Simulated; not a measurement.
# Al₂O₃: electrons along c and perpendicular to it

Al₂O₃ in the trigonal space group R3m, a = 3.016 Å and c = 17.320 Å. The plot compares the c axis with directions perpendicular to it, at 300 K. Bands from the unnamed code (r²SCAN, 12 × 12 × 12 k-points) were interpolated to a fine mesh. The curves assume rigid bands and one relaxation time τ for all carriers. The cell was relaxed with PBEsol.

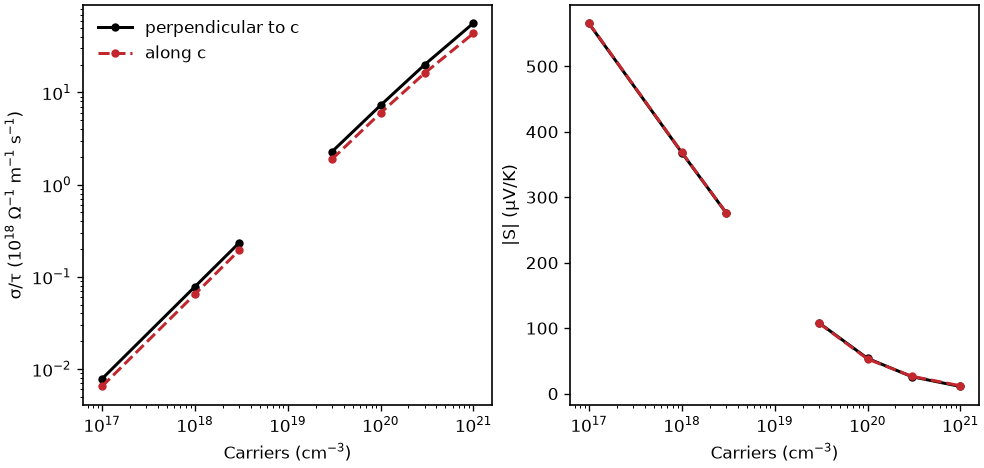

At 10²⁰ electrons per cm³ σ/τ is 1.2 times as large perpendicular to c as along it, while |S| differs by 1 µV/K (54 perpendicular to c, 53 along it). The ratio is that of σ/τ; a relaxation time that depends on direction would change it. A crystal with so wide a gap can hardly be doped like this; the curves show what its bands alone would give. Points that the mesh of k-points doesn't resolve are missing. This is not the usual form of Al₂O₃, which has the space group R3̄c.

Unless a measurement is named, the values are calculated.

Wall times in the study that this comes from, which may hold more runs than are used here (unnamed code, r2SCAN, Al2O3, 5 atoms, k-mesh 9×9×9, cutoff 600 eV), all on 4 threads of Arm Neoverse V2, shared host:

| run | dense mesh | runs | wall time |
| --- | --- | --- | --- |
| SCF | – | 1 | 6.1 s |
| SCF, dense-mesh levels and bands, from a saved state | 12×12×12 | 1 | 11 s |
| SCF and states at listed k-points, from a saved state | – | 3 | 4.5 to 9.2 s each |

Each time is that of one step. Some steps read the files of earlier runs, which need not all be listed here.
